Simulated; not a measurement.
# Atoms in K₂PdBr₆

K₂PdBr₆ in the cubic space group Fm3̄m, with a = 10.186 Å. This is the relaxed structure, by PBEsol.

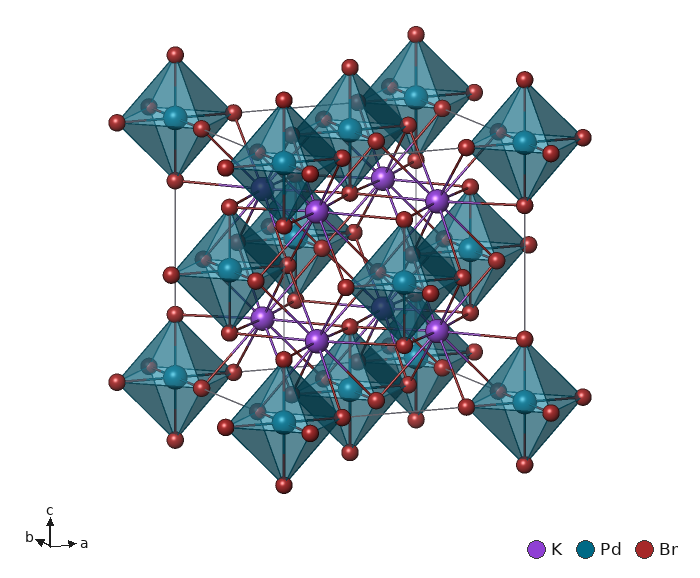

The Pd atoms sit inside the shaded polyhedra. The frame is the conventional cell. Atoms beyond the cell are drawn where they complete the neighbours of those inside.

Around each K lie twelve Br, at the corners of a cuboctahedron, 3.60 Å away. Around each Pd lie six Br, at the corners of a regular octahedron, 2.47 Å away. The KBr₁₂ cuboctahedra share faces and corners with one another. No two PdBr₆ octahedra have an atom in common. Each Br is bound to four K and one Pd. The bonds link all atoms into one three-dimensional net.

With 4 formula units in a cell of 1056.8 Å³ the density is 4.17 g/cm³. The run says nothing on whether this crystal structure is the stable one.

Measured cost: 36 s on 1 thread of Arm Neoverse V1, shared host (cell relaxation, PBEsol, K2PdBr6, 9 atoms, k-mesh 5×5×5, cutoff 420 eV).
